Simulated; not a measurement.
**ClH₅NOScSi: one molecule under many settings**

How do the results and run time of ClH₅NOScSi respond when the settings are drawn wide?

Computed with an electronic-structure code, Gaussian basis. Level: the settings change from run to run.

### Step 1. The geometry

The geometry comes from an earlier relaxation with PBE0-D4 in a triple-zeta def2 set; it is a stationary point, not always the lowest conformer.

SMILES `[NH2][Sc]([Cl])[O][SiH3]`, 10 atoms, charge 0, spin multiplicity 1.

Atoms are counted from 1 here; the program's logs count them from 0.

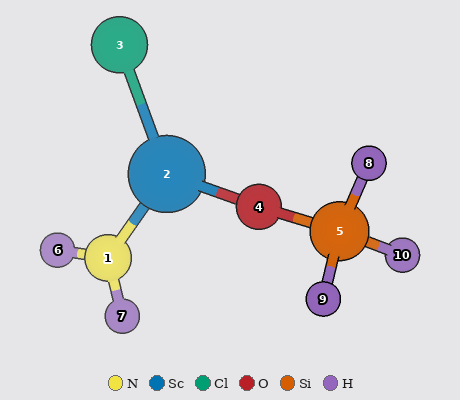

The structure; nitrogen yellow, scandium blue, chlorine teal, oxygen red, silicon orange, hydrogen purple; atoms are numbered from 1 in the order of the file.

### Step 2. r2SCAN/6-31G*

Set apart from the defaults: D3(BJ) with three-body dispersion.

in.yaml reads:

```yaml
crystal:
  periodic: [false, false, false]
  atoms:
    - {symbol: N, position_ang: [1.896915, 1.027717, 1.341801]}
    - {symbol: Sc, position_ang: [0.341101, -0.161380, 1.315893]}
    - {symbol: Cl, position_ang: [-0.270986, -1.262238, 3.266678]}
    - {symbol: O, position_ang: [-0.538093, -0.307196, -0.337095]}
    - {symbol: Si, position_ang: [-1.352268, -0.479129, -1.741786]}
    - {symbol: H, position_ang: [2.479098, 1.214195, 2.149526]}
    - {symbol: H, position_ang: [2.264737, 1.562332, 0.565080]}
    - {symbol: H, position_ang: [-2.611853, -1.241046, -1.526742]}
    - {symbol: H, position_ang: [-1.693701, 0.856846, -2.301906]}
    - {symbol: H, position_ang: [-0.514949, -1.210091, -2.731429]}
basis:
  gaussian: {orbitals: "6-31G*"}
hamiltonian: {xc: {name: r2SCAN}, dispersion: d3bjatm}
output: {forces: true}
```

Command:

```sh
$ dft run in.yaml --threads 4 --pin off --events-out ev --progress --plain --max-ram 10444MiB
```

The log of the run, shortened:

```text
Functional definition: r2SCAN
  name "r2SCAN"
  cite "Furness, Kaplan, Ning, Perdew & Sun, J. Phys. Chem. Lett. 11, 8208 (2020) doi:10.1021/acs.jpclett.0c02405"
  cite "Furness, Kaplan, Ning, Perdew & Sun, J. Phys. Chem. Lett. 11, 9248 (2020) doi:10.1021/acs.jpclett.0c03077"
  parent r2scan
[...]
1395 factors; their error is unknown
[...]
mean field -44718.14000518 eV, -1643.3613341463 hartree, gradient 2.6e-5 eV, S^2 0.000000; 0 other end points of the search recorded, 0 dependent functions left out
[...]
reference -44718.14003291 eV, -1643.3613351653 hartree; 36, 36 occupied and 78, 78 virtual orbitals, 1395 factors
Total energy: -44718.20358006 eV, -1643.3636704801 hartree
Atom 0 at     1.896915     1.027717     1.341801 Å, force    -0.351420    -0.268802    -0.003857 eV/Å
Atom 1 at     0.341101    -0.161380     1.315893 Å, force     0.055245     0.120829    -0.247053 eV/Å
Atom 2 at    -0.270986    -1.262238     3.266678 Å, force    -0.033683    -0.068196     0.130167 eV/Å
Atom 3 at    -0.538093    -0.307196    -0.337095 Å, force     0.389206     0.092209     0.646791 eV/Å
Atom 4 at    -1.352268    -0.479129    -1.741786 Å, force    -0.208774    -0.051665    -0.344345 eV/Å
Atom 5 at     2.479098     1.214195     2.149526 Å, force     0.159807     0.052861     0.218406 eV/Å
Atom 6 at     2.264737     1.562332     0.565080 Å, force     0.098586     0.143653    -0.211302 eV/Å
Atom 7 at    -2.611853    -1.241046    -1.526742 Å, force    -0.065140    -0.026392    -0.046575 eV/Å
Atom 8 at    -1.693701     0.856846    -2.301906 Å, force    -0.040129     0.034469    -0.064615 eV/Å
Atom 9 at    -0.514949    -1.210091    -2.731429 Å, force    -0.003700    -0.028967    -0.077618 eV/Å
Dipole moment:     0.372126     0.404342    -0.362142 e Å
```

Run time: 3.4 s. Hardware: 4 threads of Arm Neoverse V1, shared host.

Largest force 0.760 eV/Å, dipole 3.16 D.

### Step 3. PBE0/def2-mTZVP

Options: relativity set to scalar.

in.yaml: that of step 2 with these lines changed.

```diff
@@ -14,4 +14,3 @@
 basis:
-  gaussian: {orbitals: "6-31G*"}
-hamiltonian: {xc: {name: r2SCAN}, dispersion: d3bjatm}
-output: {forces: true}
+  gaussian: {orbitals: def2-mTZVP}
+hamiltonian: {xc: {name: PBE0}, pseudopotentials: {relativity: scalar}}
```

The command is unchanged.

The log of the run:

```text
Functional definition: PBE0
  name "PBE0"
  cite "Adamo & Barone, J. Chem. Phys. 110, 6158 (1999) doi:10.1063/1.478522"
  cite "Perdew, Burke & Ernzerhof, Phys. Rev. Lett. 77, 3865 (1996) doi:10.1103/PhysRevLett.77.3865"
  parent pbe
  parameter a = 0.25
  parameter kappa = 0.804
  parameter beta = 0.06672455060314922
  exchange = (1 - a)*pbe_x(kappa = kappa, mu = beta*pi^2/3) + a*exact_x
  correlation = pbe_c(beta = beta)
1358 factors; integrals over basis functions are off by at most 9.2e-4 eV
mean field evaluation 1: about -44828.5944 eV, gradient 9.0e1 eV
mean field evaluation 2: about -44656.7895 eV, gradient 3.3e2 eV
mean field evaluation 4: about -44842.7357 eV, gradient 1.6e1 eV
mean field evaluation 8: about -44843.4161 eV, gradient 8.2e-1 eV
mean field evaluation 16: about -44843.4175 eV, gradient 1.7e-4 eV
mean field -44843.41754821 eV, -1647.9651989365 hartree, gradient 5.2e-5 eV, S^2 0.000000; 0 other end points of the search recorded, 0 dependent functions left out
reference -44843.41758789 eV, -1647.9652003950 hartree; 36, 36 occupied and 99, 99 virtual orbitals, 1358 factors
Total energy: -44843.41758789 eV, -1647.9652003950 hartree
Relativity: scalar
```

Run time: 2.4 s. Hardware: 4 threads of Arm Neoverse V1, shared host.

### Step 4. B3LYP/def2-TZVPD

in.yaml: that of step 3 with these lines changed.

```diff
@@ -14,3 +14,4 @@
 basis:
-  gaussian: {orbitals: def2-mTZVP}
-hamiltonian: {xc: {name: PBE0}, pseudopotentials: {relativity: scalar}}
+  gaussian: {orbitals: def2-TZVPD}
+hamiltonian: {xc: {name: B3LYP}}
+output: {forces: true}
```

Same command.

The log of the run, shortened:

```text
Functional definition: B3LYP
  name "B3LYP"
  cite "Stephens, Devlin, Chabalowski & Frisch, J. Phys. Chem. 98, 11623 (1994) doi:10.1021/j100096a001"
  cite "Becke, Phys. Rev. A 38, 3098 (1988) doi:10.1103/PhysRevA.38.3098"
  cite "Lee, Yang & Parr, Phys. Rev. B 37, 785 (1988) doi:10.1103/PhysRevB.37.785"
  cite "Vosko, Wilk & Nusair, Can. J. Phys. 58, 1200 (1980) doi:10.1139/p80-159"
[...]
1760 factors; their error is unknown
[...]
mean field -44729.03577099 eV, -1643.7617461544 hartree, gradient 7.4e-5 eV, S^2 0.000000; 0 other end points of the search recorded, 0 dependent functions left out
[...]
reference -44729.03612725 eV, -1643.7617592468 hartree; 36, 36 occupied and 223, 223 virtual orbitals, 1760 factors
Total energy: -44729.03612725 eV, -1643.7617592468 hartree
Atom 0 at     1.896915     1.027717     1.341801 Å, force     0.177048     0.136572     0.001434 eV/Å
Atom 1 at     0.341101    -0.161380     1.315893 Å, force    -0.049939    -0.070481     0.092007 eV/Å
Atom 2 at    -0.270986    -1.262238     3.266678 Å, force    -0.060221    -0.109731     0.196031 eV/Å
Atom 3 at    -0.538093    -0.307196    -0.337095 Å, force    -0.056510    -0.005423    -0.112879 eV/Å
Atom 4 at    -1.352268    -0.479129    -1.741786 Å, force    -0.143761    -0.028187    -0.250036 eV/Å
Atom 5 at     2.479098     1.214195     2.149526 Å, force     0.052444     0.024243     0.051575 eV/Å
Atom 6 at     2.264737     1.562332     0.565080 Å, force     0.040125     0.045705    -0.047375 eV/Å
Atom 7 at    -2.611853    -1.241046    -1.526742 Å, force     0.066334     0.039952    -0.012262 eV/Å
Atom 8 at    -1.693701     0.856846    -2.301906 Å, force     0.017444    -0.069037     0.029313 eV/Å
Atom 9 at    -0.514949    -1.210091    -2.731429 Å, force    -0.042964     0.036386     0.052192 eV/Å
Dipole moment:     0.309608     0.326021    -0.268064 e Å
```

Wall time 8 s (4 threads of Arm Neoverse V1, shared host); peak memory 0.95 GiB.

Largest force 0.290 eV/Å, dipole 2.51 D.

### Step 5. wPBEh/def2-TZVPP

Options: a grid of angular degree 23.

in.yaml: that of step 4 with these lines changed.

```diff
@@ -14,4 +14,3 @@
 basis:
-  gaussian: {orbitals: def2-TZVPD}
-hamiltonian: {xc: {name: B3LYP}}
-output: {forces: true}
+  gaussian: {orbitals: def2-TZVPP, final_grid: {core_spheres: 8, valence_spheres: 7, degree: 23}}
+hamiltonian: {xc: {name: wPBEh}}
```

Launched as before.

The log of the run, shortened:

```text
Functional definition: wPBEh
  name "wPBEh"
  cite "Heyd, Scuseria & Ernzerhof, J. Chem. Phys. 118, 8207 (2003) doi:10.1063/1.1564060"
  cite "Krukau, Vydrov, Izmaylov & Scuseria, J. Chem. Phys. 125, 224106 (2006) doi:10.1063/1.2404663"
  cite "Heyd & Scuseria, J. Chem. Phys. 120, 7274 (2004) doi:10.1063/1.1668634"
  cite "Ernzerhof & Perdew, J. Chem. Phys. 109, 3313 (1998) doi:10.1063/1.476928"
  cite "Perdew, Burke & Ernzerhof, Phys. Rev. Lett. 77, 3865 (1996) doi:10.1103/PhysRevLett.77.3865"
  parent pbe
[...]
1759 factors; their error is unknown
132 factors; integrals over basis functions are off by at most 2.7e-6 eV
[...]
mean field -44712.56850922 eV, -1643.1565854464 hartree, gradient 3.4e-5 eV, S^2 0.000000; 0 other end points of the search recorded, 0 dependent functions left out
reference -44712.56857066 eV, -1643.1565877042 hartree; 36, 36 occupied and 244, 244 virtual orbitals, 1759 factors
Total energy: -44712.56857066 eV, -1643.1565877042 hartree
```

It took 3.8 s on 4 threads of Arm Neoverse V1, shared host; peak memory 0.73 GiB.

### Step 6. revPBE/aug-pcseg-2

in.yaml: that of step 5 with these lines changed.

```diff
@@ -14,3 +14,3 @@
 basis:
-  gaussian: {orbitals: def2-TZVPP, final_grid: {core_spheres: 8, valence_spheres: 7, degree: 23}}
-hamiltonian: {xc: {name: wPBEh}}
+  gaussian: {orbitals: aug-pcseg-2}
+hamiltonian: {xc: {name: revPBE}}
```

The command is unchanged.

The log of the run:

```text
Functional definition: revPBE
  name "revPBE"
  cite "Zhang & Yang, Phys. Rev. Lett. 80, 890 (1998) doi:10.1103/PhysRevLett.80.890"
  cite "Perdew, Burke & Ernzerhof, Phys. Rev. Lett. 77, 3865 (1996) doi:10.1103/PhysRevLett.77.3865"
  parameter kappa = 1.245
  parameter beta = 0.06672455060314922
  exchange = pbe_x(kappa = kappa, mu = beta*pi^2/3)
  correlation = pbe_c(beta = beta)
1812 factors; their error is unknown
mean field evaluation 1: about -44699.5377 eV, gradient 1.1e2 eV
mean field evaluation 2: about -44440.7472 eV, gradient 3.4e2 eV
mean field evaluation 4: about -44715.4178 eV, gradient 4.6e1 eV
mean field evaluation 8: about -44720.3588 eV, gradient 5.3e-1 eV
mean field evaluation 16: about -44720.3226 eV, gradient 6.4e-4 eV
mean field -44720.32261997 eV, -1643.4415437607 hartree, gradient 6.2e-5 eV, S^2 0.000000; 0 other end points of the search recorded, 0 dependent functions left out
reference -44720.32271933 eV, -1643.4415474121 hartree; 36, 36 occupied and 352, 352 virtual orbitals, 1812 factors
Total energy: -44720.32271933 eV, -1643.4415474121 hartree
```

It took 7 s on 4 threads of Arm Neoverse V1, shared host; peak memory 0.83 GiB.

### Step 7. PBE0/cc-pVTZ

Set apart from the defaults: unrestricted orbitals, atoms shaken by 0.08 Å, D3(BJ) dispersion, high accuracy.

in.yaml reads:

```yaml
crystal:
  periodic: [false, false, false]
  atoms:
    - {symbol: N, position_ang: [1.865495, 0.871025, 1.295218]}
    - {symbol: Sc, position_ang: [0.407734, -0.240113, 1.330849]}
    - {symbol: Cl, position_ang: [-0.327860, -1.210539, 3.262845]}
    - {symbol: O, position_ang: [-0.622355, -0.313819, -0.346087]}
    - {symbol: Si, position_ang: [-1.332226, -0.591130, -1.708502]}
    - {symbol: H, position_ang: [2.560118, 1.324172, 2.117244]}
    - {symbol: H, position_ang: [2.261934, 1.461964, 0.450992]}
    - {symbol: H, position_ang: [-2.515550, -1.036860, -1.716124]}
    - {symbol: H, position_ang: [-1.652521, 0.946619, -2.450836]}
    - {symbol: H, position_ang: [-0.635070, -1.186199, -2.682528]}
basis:
  gaussian: {orbitals: cc-pVTZ}
magnetization: {spin_polarized: true, initial_magnetization: 0}
hamiltonian: {xc: {name: PBE0}, dispersion: d3bj}
accuracy: high
output: {forces: true}
```

The command is unchanged.

The log of the run, shortened:

```text
Functional definition: PBE0
  name "PBE0"
  cite "Adamo & Barone, J. Chem. Phys. 110, 6158 (1999) doi:10.1063/1.478522"
  cite "Perdew, Burke & Ernzerhof, Phys. Rev. Lett. 77, 3865 (1996) doi:10.1103/PhysRevLett.77.3865"
  parent pbe
[...]
4700 factors; integrals over basis functions are off by at most 2.5e-8 eV
[...]
mean field -44708.78577911 eV, -1643.0175726788 hartree, gradient 2.4e-8 eV, S^2 0.000000; 0 other end points of the search recorded, 0 dependent functions left out
[...]
reference -44708.78578405 eV, -1643.0175728603 hartree; 36, 36 occupied and 230, 230 virtual orbitals, 4700 factors
Total energy: -44708.98334976 eV, -1643.0248332665 hartree
Atom 0 at     1.865495     0.871025     1.295218 Å, force     6.100620     5.291124     0.692084 eV/Å
Atom 1 at     0.407734    -0.240113     1.330849 Å, force    -2.812286    -1.467695    -1.402615 eV/Å
Atom 2 at    -0.327860    -1.210539     3.262845 Å, force    -0.074996    -0.187431     0.462007 eV/Å
Atom 3 at    -0.622355    -0.313819    -0.346087 Å, force     1.921529    -0.102520     3.298177 eV/Å
Atom 4 at    -1.332226    -0.591130    -1.708502 Å, force     2.066051     6.712899    -1.384961 eV/Å
Atom 5 at     2.560118     1.324172     2.117244 Å, force    -2.604111    -1.905546    -2.597755 eV/Å
Atom 6 at     2.261934     1.461964     0.450992 Å, force    -1.293403    -1.715142     1.896350 eV/Å
Atom 7 at    -2.515550    -1.036860    -1.716124 Å, force    -6.109315    -2.757315     0.509000 eV/Å
Atom 8 at    -1.652521     0.946619    -2.450836 Å, force     0.502231    -1.871784     0.940933 eV/Å
Atom 9 at    -0.635070    -1.186199    -2.682528 Å, force     2.303680    -1.996589    -2.413220 eV/Å
Dipole moment:     0.716275     0.143949     0.102530 e Å
```

Run time: 47 s. Hardware: 4 threads of Arm Neoverse V1, shared host; peak memory 2.6 GiB.

Largest force 8.105 eV/Å, dipole 3.54 D, ⟨S²⟩ 0.000.

(Part 1 of 2 ends here.)
